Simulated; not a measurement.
# How the lattice of Si takes up heat

Si (space group Fd3̄m, No. 227), a = 5.470 Å. The phonons behind the curve were computed with PBE by linear response on a 4 × 4 × 4 mesh of wavevectors (a plane-wave cutoff of 420 eV and 12 × 12 × 12 k-points), at the computed lattice constants.

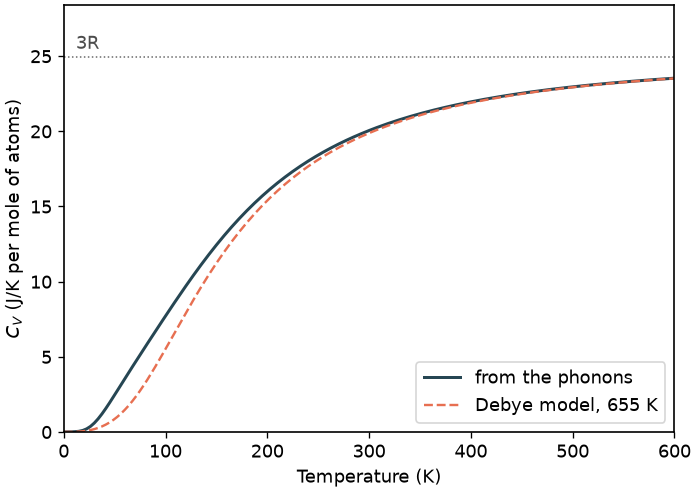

At 300 K the heat capacity is 20.1 J/K per mole of atoms, 80 % of the classical 3R = 24.9. Half of 3R is reached at 150 K and 90 % at 442 K. The highest phonon frequency is 503 cm⁻¹, which corresponds to 723 K: far below that temperature the stiffest modes are hardly excited. The dashed line is a Debye model with 655 K, taken from the second moment of the spectrum. It departs most near 79 K, where it is 2.4 J/K lower than the sum over the computed modes. The calculation is harmonic and at constant volume, so a measured heat capacity at constant pressure lies somewhat higher at high temperature.

Cost of the run (DFPT phonons, PBE, Si, 2 atoms, k-mesh 12×12×12, cutoff 420 eV, q-mesh 4×4×4): 51 s of wall time on 4 threads of Arm Neoverse V1, shared host.
